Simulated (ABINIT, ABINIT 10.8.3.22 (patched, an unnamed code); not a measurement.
# RbH (Fm-3m): bands and cutoff in G0W0 with ABINIT

What does each rung of G0W0 on RbH (Fm-3m) cost, and what does it buy?

Method: LDA and many-body steps on it, plane waves, in ABINIT 10.8.3.22 (patched build).

The database entry behind the starting cell differs from later determinations by our own check (0.1 to 0.3 % short, probably kX units), so it need not match the best structure at ambient conditions.

## 1. The starting structure

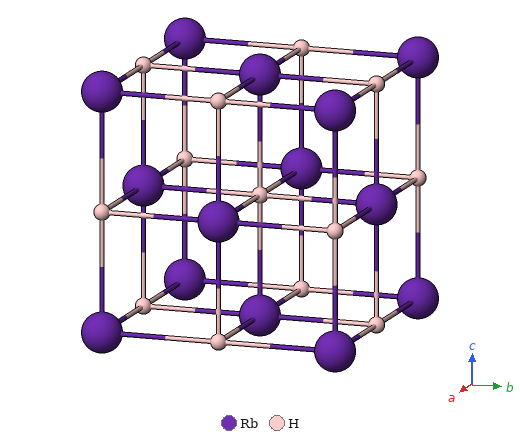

The cell as given, slightly off an axis (rubidium purple, hydrogen pink). This picture shows the conventional cell, with its axes. Some periodic images of atoms are drawn too.

The cell and positions come from the Crystallography Open Database and are kept as given unless a step says otherwise.

## 2. Empty states on the mesh, 4×4×4 mesh, 141 bands

This step: ABINIT 10.8.3.22 (patched build); DFT, LDA, plane waves, norm-conserving pseudopotentials.

The sums over transitions need many empty states on a uniform mesh; this step solves for them.

The input, run.abi:

```
acell 3*1.0 Angstrom
rprim 
  0.000000000000 3.018500000000 3.018500000000
  3.018500000000 0.000000000000 3.018500000000
  3.018500000000 3.018500000000 0.000000000000
ntypat 2
znucl 37 1
natom 2
typat 1 2
xred 
  0.000000000000 0.000000000000 0.000000000000
  0.500000000000 0.500000000000 0.500000000000
pp_dirpath "pseudos"
pseudos "Rb.upf, H.upf"
ecut 31
ngkpt 4 4 4
nshiftk 1
shiftk 0 0 0
kptopt 1
chksymbreak 0
iscf -2
irdden 1
istwfk *1
nband 141
nbdbuf 12
tolwfr 1e-09
nstep 60
prtvol 0
indata_prefix "in"
outdata_prefix "out"
tmpdata_prefix "tmp"
```

Run with:

```console
$ abinit run.abi > log
```

Numbers of over 12 decimals in the logs are rounded to 6 here.

What it wrote:

```text
.Version 10.8.3.22 of ABINIT. v10.8.2 released Aug 2026.

 Symmetries : space group Fm -3 m (#225); Bravais cF (face-center cubic)
[... echo of the input left out ...]
== DATASET  1 ==================================================================
-   mpi_nproc: 1, omp_nthreads: -1 (-1 if OMP is not activated)

--- !DatasetInfo
iteration_state: {dtset: 1, }
dimensions: {natom: 2, nkpt: 8, mband: 141, nsppol: 1, nspinor: 1, nspden: 1, mpw: 3119, }
cutoff_energies: {ecut:  31.0, pawecutdg:  -1.0, }
[...]
3.32764    3.32764    3.34072    3.40098    3.40098    3.40098    3.40188    3.40188
   3.40188    3.40420    3.40420    3.40420    3.40424    3.40424    3.40424    3.40614
   3.40614    3.56729    3.56738    3.60480    3.60480
 prteigrs : prtvol=0 or 1, do not print more k-points.

== END DATASET(S) ==============================================================
================================================================================

 -outvars: echo values of variables after computation  --------
            nband         141
             nkpt           8
          spgroup         225
 [... the other variables as echoed above ...]

 Calculation completed.
```

The job ended after 99 s (1 MPI rank of Arm Neoverse V1, shared host; peak memory 0.12 GiB).

Numbers from this step:

```yaml
gap: 2.536 eV
k_of_the_valence_top: 0.5, 0, 0
k_of_the_conduction_bottom: 0.5, 0, 0
least_direct_gap: 2.536 eV
k_points_computed: 8
lowest_point_of_the_top_converged_band_above_the_valence_top: 92.3685 eV
```

On this mesh the gap is 2.536 eV.

The density comes from a self-consistent run that is not shown.

## 3. Screening, 4×4×4 mesh, 20 bands, screening to 62.6 eV

The RPA dielectric matrix is built and inverted for each q.

This step: RPA screening on LDA, plane waves, norm-conserving pseudopotentials.

run.abi, as its differences from that of step 2:

```diff
@@ -20,10 +20,11 @@
 chksymbreak 0
-iscf -2
-irdden 1
 istwfk *1
-nband 141
-nbdbuf 12
-tolwfr 1e-09
-nstep 60
-prtvol 0
+occopt 1
+irdwfk 1
+optdriver 3
+nband 20
+ecuteps 2.3
+inclvkb 2
+awtr 1
+symchi 1
 indata_prefix "in"
```

Run with:

```console
$ abinit run.abi > log
```

What it wrote:

```text
.Version 10.8.3.22 of ABINIT. v10.8.2 released Aug 2026.

 Symmetries : space group Fm -3 m (#225); Bravais cF (face-center cubic)
[... echo of the input left out ...]
== DATASET  1 ==================================================================
-   mpi_nproc: 1, omp_nthreads: -1 (-1 if OMP is not activated)

--- !DatasetInfo
iteration_state: {dtset: 1, }
dimensions: {natom: 2, nkpt: 8, mband: 20, nsppol: 1, nspinor: 1, nspden: 1, mpw: 3119, }
cutoff_energies: {ecut:  31.0, pawecutdg:  -1.0, }
electrons: {nelect:   1.00000000E+01, charge:   0.00000000E+00, occopt:   1.00000000E+00, tsmear:   1.00000000E-02, }

 SCREENING: Calculation of the susceptibility and dielectric matrices

 Based on a program developped by R.W. Godby, V. Olevano, G. Onida, and L. Reining.
 Incorporated in ABINIT by V. Olevano, G.-M. Rignanese, and M. Torrent.
.Using double precision arithmetic ; gwpc =  8

[... cell and pseudopotentials left out ...]
--------------------------------------------------------------------------------

 ==== K-mesh for the wavefunctions ====
 Number of points in the irreducible wedge :     8
[... list of points left out ...]
 Together with 48 symmetry operations and time-reversal symmetry
 yields    64 points in the full Brillouin Zone.

 ==== Q-mesh for the screening function ====
 Number of points in the irreducible wedge :     8
[... list of points left out ...]
 Together with 48 symmetry operations and time-reversal symmetry
 yields    64 points in the full Brillouin Zone.

 setmesh: FFT mesh size selected  =    25x   25x   25
          total number of points  =        15625

 vcoul_init : cutoff-mode = AUXILIARY_FUNCTION
 q-points for optical limit:   1
     1)      0.000010    0.000020    0.000030

- screening: taking advantage of time-reversal symmetry
- Maximum band index for partially occupied states nbvw = 5
- Remaining bands to be divided among processors   nbcw = 15
- Number of bands treated by each node ~15

 Number of electrons calculated from density =   10.0000; Expected =   10.0000
 average of density, n =  0.026940
 r_s =    2.0694
 omega_plasma =   15.8327 [eV]

 calculating chi0 at frequencies [eV] :
  1    0.000000E+00    0.000000E+00
  2    0.000000E+00    1.583272E+01

--------------------------------------------------------------------------------
  q-point number  1        q = ( 0.000000, 0.000000, 0.000000) [r.l.u.]
--------------------------------------------------------------------------------
[... chi0 elements left out ...]
 For q-point:  0.000010 0.000020 0.000030
  dielectric constant =   2.8902
  dielectric constant without local fields =   3.3045

  Average fulfillment of the sum rule on Im[epsilon] for q-point    1 :     42.64  [%]
[... wings left out ...]
  q-point number  2        q = ( 0.250000, 0.000000, 0.000000) [r.l.u.]
--------------------------------------------------------------------------------
[... chi0 elements left out ...]
  Average fulfillment of the sum rule on Im[epsilon] for q-point    2 :     75.09  [%]

 [... 6 further q-points ...]
```

Elapsed: 4.5 s, on 1 MPI rank; peak memory 0.14 GiB.

Numbers from this step:

```
ε∞ with local fields, on this mesh, along the program's q direction : 2.890
the same without local fields                                       : 3.304
plasma frequency                                                    : 15.83 eV
plane waves in the screening matrix                                 : 59
```

Local fields lower ε∞ by 13 %.

## 4. 20 bands, 62.6 eV

The self-energy is evaluated for the states that the input lists, and the levels follow from it, in one-shot runs by the linearised quasiparticle equation.

This step: G0W0 on LDA, plane waves, norm-conserving pseudopotentials.

run.abi, as its differences from that of step 3:

```diff
@@ -23,8 +23,17 @@
 irdwfk 1
-optdriver 3
+optdriver 4
 nband 20
+gwcalctyp 0
+ecutsigx 31
+symsigma 1
+nkptgw 2
+kptgw 
+  0.5000000000 0.0000000000 0.0000000000
+  0.0000000000 0.0000000000 0.0000000000
+bdgw 
+  3 8
+  2 9
 ecuteps 2.3
-inclvkb 2
-awtr 1
-symchi 1
+irdscr 1
+ppmodel 1
 indata_prefix "in"
```

Run with:

```console
$ abinit run.abi > log
```

What it wrote:

```text
.Version 10.8.3.22 of ABINIT. v10.8.2 released Aug 2026.

 Symmetries : space group Fm -3 m (#225); Bravais cF (face-center cubic)
[... echo of the input left out ...]
== DATASET  1 ==================================================================
-   mpi_nproc: 1, omp_nthreads: -1 (-1 if OMP is not activated)

--- !DatasetInfo
iteration_state: {dtset: 1, }
dimensions: {natom: 2, nkpt: 8, mband: 20, nsppol: 1, nspinor: 1, nspden: 1, mpw: 3119, }
cutoff_energies: {ecut:  31.0, pawecutdg:  -1.0, }
electrons: {nelect:   1.00000000E+01, charge:   0.00000000E+00, occopt:   1.00000000E+00, tsmear:   1.00000000E-02, }

 SIGMA: Calculation of the GW corrections

 Based on a program developped by R.W. Godby, V. Olevano, G. Onida, and L. Reining.
 Incorporated in ABINIT by V. Olevano, G.-M. Rignanese, and M. Torrent.
.Using double precision arithmetic ; gwpc =  8

[... cell and pseudopotentials left out ...]
--------------------------------------------------------------------------------

 ==== K-mesh for the wavefunctions ====
 Number of points in the irreducible wedge :     8
[... list of points left out ...]
 Together with 48 symmetry operations and time-reversal symmetry
 yields    64 points in the full Brillouin Zone.

 ==== Q-mesh for screening function ====
 Number of points in the irreducible wedge :     8
[... list of points left out ...]
 Together with 48 symmetry operations and time-reversal symmetry
 yields    64 points in the full Brillouin Zone.

 vcoul_init : cutoff-mode = AUXILIARY_FUNCTION
 q-points for optical limit:   1
     1)      0.000010    0.000020    0.000030
 setmesh: FFT mesh size selected  =    45x   45x   45
          total number of points  =        91125

 Number of electrons calculated from density =   10.0000; Expected =   10.0000
 average of density, n =  0.026940
 r_s =    2.0694
 omega_plasma =   15.8327 [eV]

 === KS Band Gaps ===
  >>>> For spin  1
   Minimum direct gap =   2.5356 [eV], located at k-point      :   0.5000  0.0000  0.0000
   Fundamental gap    =   2.5356 [eV], Top of valence bands at :   0.5000  0.0000  0.0000
                                       Bottom of conduction at :   0.5000  0.0000  0.0000
 SIGMA fundamental parameters:
 PLASMON POLE MODEL  1
 number of plane-waves for SigmaX                 3119
 number of plane-waves for SigmaC and W             59
 number of plane-waves for wavefunctions          3119
 number of bands                                    20
 number of independent spin polarizations            1
 number of spinorial components                      1
 number of k-points in IBZ                           8
 number of q-points in IBZ                           8
 number of symmetry operations                      48
 number of k-points in BZ                           64
 number of q-points in BZ                           64
 number of frequencies for dSigma/dE                 9
 frequency step for dSigma/dE [eV]                0.25
 number of omega for Sigma on real axis              0
 max omega for Sigma on real axis  [eV]           0.00
 zcut for avoiding poles [eV]                     0.10

 EPSILON^-1 parameters (SCR file):
 dimension of the eps^-1 matrix on file             59
 dimension of the eps^-1 matrix used                59
 number of plane-waves for wavefunctions          3119
 number of bands                                    20
 number of q-points in IBZ                           8
 number of frequencies                               2
 number of real frequencies                          1
 number of imag frequencies                          1

 matrix elements of self-energy operator (all in [eV])

 Perturbative Calculation

--- !SelfEnergy_ee
iteration_state: {dtset: 1, }
kpoint     : [   0.500,    0.000,    0.000, ]
spin       : 1
KS_gap     :    2.536
QP_gap     :    4.850
Delta_QP_KS:    2.315
data: !SigmaeeData |
     Band     E0 <VxcDFT>   SigX SigC(E0)      Z dSigC/dE  Sig(E)    E-E0       E
        3 -10.629 -15.147 -20.890   3.210   0.786  -0.272 -17.139  -1.992 -12.621
        4 -10.629 -15.147 -20.890   3.210   0.786  -0.272 -17.139  -1.992 -12.621
        5  -0.550 -10.050 -13.445   2.120   0.788  -0.270 -11.054  -1.003  -1.554
        6   1.985  -6.866  -2.799  -2.508   0.841  -0.188  -5.554   1.311   3.297
        7   5.472  -8.410  -3.519  -2.540   0.836  -0.196  -6.445   1.966   7.438
        8   5.472  -8.410  -3.519  -2.540   0.836  -0.196  -6.445   1.966   7.438

--- !SelfEnergy_ee
iteration_state: {dtset: 1, }
kpoint     : [   0.000,    0.000,    0.000, ]
spin       : 1
KS_gap     :    8.543
QP_gap     :   11.246
Delta_QP_KS:    2.703
data: !SigmaeeData |
     Band     E0 <VxcDFT>   SigX SigC(E0)      Z dSigC/dE  Sig(E)    E-E0       E
[...]
7   6.044  -8.470  -3.307  -2.724   0.831  -0.204  -6.444   2.027   8.070
        8   6.044  -8.470  -3.307  -2.724   0.831  -0.204  -6.444   2.027   8.070
        9   6.044  -8.470  -3.307  -2.724   0.831  -0.204  -6.444   2.027   8.070

== END DATASET(S) ==============================================================
================================================================================

 -outvars: echo values of variables after computation  --------
           etotal      0.0000000000E+00
            nband          20
             nkpt           8
          spgroup         225
 [... the other variables as echoed above ...]

 Calculation completed.
```

Run time: 3.6 s. Hardware: 1 MPI rank; peak memory 0.19 GiB.

Numbers from this step:

| Quantity | Value |
| --- | --- |
| G0W0 gap on the points computed | 4.851 eV |
| starting gap on the mesh | 2.536 eV |
| k of the valence top | 0.5, 0, 0 |
| k of the conduction bottom | 0.5, 0, 0 |
| Z at the valence top | 0.788 |
| Z at the conduction bottom | 0.841 |
| least direct G0W0 gap on the computed points | 4.851 eV |

The gap on the mesh goes from 2.54 eV to 4.85 eV, a correction of +2.32 eV.

## 5. Screening, 4×4×4 mesh, 55 bands, screening to 114.3 eV

This step: RPA screening on LDA, plane waves, norm-conserving pseudopotentials.

run.abi, as its differences from that of step 4:

```diff
@@ -23,17 +23,8 @@
 irdwfk 1
-optdriver 4
-nband 20
-gwcalctyp 0
-ecutsigx 31
-symsigma 1
-nkptgw 2
-kptgw 
-  0.5000000000 0.0000000000 0.0000000000
-  0.0000000000 0.0000000000 0.0000000000
-bdgw 
-  3 8
-  2 9
-ecuteps 2.3
-irdscr 1
-ppmodel 1
+optdriver 3
+nband 55
+ecuteps 4.2
+inclvkb 2
+awtr 1
+symchi 1
 indata_prefix "in"
```

Run with:

```console
$ abinit run.abi > log
```

What it wrote:

```text
.Version 10.8.3.22 of ABINIT. v10.8.2 released Aug 2026.

 Symmetries : space group Fm -3 m (#225); Bravais cF (face-center cubic)
[... echo of the input left out ...]
== DATASET  1 ==================================================================
-   mpi_nproc: 1, omp_nthreads: -1 (-1 if OMP is not activated)

--- !DatasetInfo
iteration_state: {dtset: 1, }
dimensions: {natom: 2, nkpt: 8, mband: 55, nsppol: 1, nspinor: 1, nspden: 1, mpw: 3119, }
cutoff_energies: {ecut:  31.0, pawecutdg:  -1.0, }
electrons: {nelect:   1.00000000E+01, charge:   0.00000000E+00, occopt:   1.00000000E+00, tsmear:   1.00000000E-02, }

 SCREENING: Calculation of the susceptibility and dielectric matrices

 Based on a program developped by R.W. Godby, V. Olevano, G. Onida, and L. Reining.
 Incorporated in ABINIT by V. Olevano, G.-M. Rignanese, and M. Torrent.
.Using double precision arithmetic ; gwpc =  8

[... cell and pseudopotentials left out ...]
--------------------------------------------------------------------------------

 ==== K-mesh for the wavefunctions ====
 Number of points in the irreducible wedge :     8
[... list of points left out ...]
 Together with 48 symmetry operations and time-reversal symmetry
 yields    64 points in the full Brillouin Zone.

 ==== Q-mesh for the screening function ====
 Number of points in the irreducible wedge :     8
[... list of points left out ...]
 Together with 48 symmetry operations and time-reversal symmetry
 yields    64 points in the full Brillouin Zone.

 setmesh: FFT mesh size selected  =    27x   27x   27
          total number of points  =        19683

 vcoul_init : cutoff-mode = AUXILIARY_FUNCTION
 q-points for optical limit:   1
     1)      0.000010    0.000020    0.000030

- screening: taking advantage of time-reversal symmetry
- Maximum band index for partially occupied states nbvw = 5
- Remaining bands to be divided among processors   nbcw = 50
- Number of bands treated by each node ~50

 Number of electrons calculated from density =   10.0000; Expected =   10.0000
 average of density, n =  0.026940
 r_s =    2.0694
 omega_plasma =   15.8327 [eV]

 calculating chi0 at frequencies [eV] :
  1    0.000000E+00    0.000000E+00
  2    0.000000E+00    1.583272E+01

--------------------------------------------------------------------------------
  q-point number  1        q = ( 0.000000, 0.000000, 0.000000) [r.l.u.]
--------------------------------------------------------------------------------
[... chi0 elements left out ...]
 For q-point:  0.000010 0.000020 0.000030
  dielectric constant =   2.9004
  dielectric constant without local fields =   3.3185

  Average fulfillment of the sum rule on Im[epsilon] for q-point    1 :     75.62  [%]
[... wings left out ...]
  q-point number  2        q = ( 0.250000, 0.000000, 0.000000) [r.l.u.]
--------------------------------------------------------------------------------
[... chi0 elements left out ...]
  Average fulfillment of the sum rule on Im[epsilon] for q-point    2 :     89.61  [%]

 [... 6 further q-points ...]
```

It took 16 s on 1 MPI rank; peak memory 0.23 GiB.

This step gave:

- ε∞ with local fields, on this mesh, along the program's q direction: 2.900
- the same without local fields: 3.318
- plasma frequency: 15.83 eV
- plane waves in the screening matrix: 169

(Continued in part 2 of 2.)

[Paths, hosts, dates, memory and timing lines, banners, echoed tables and standing remarks are left out of the program output.]

[Logs are printed without paths, hosts, clocks, repeated set-up lines and the standing remarks that a program may print on its own settings, such as how far it seeks lower states.]

[Runs of the session that timed out or met a known fault of the program may be left out.]

[Hosts, paths, dates, database ids (printed as entryN), source tags and the programs' standing remarks are cut or masked in the printed files.]

[G0W0 gaps are taken among the corrected bands and points alone; a level outside them can change the order at an edge.]

[Where the unnamed code stands beside ABINIT at settings called matched, ABINIT's density can come from a denser mesh and the files from another edition; pairs whose starting gaps differed by over 0.03 eV were left out, so agreement reads better than it is.]
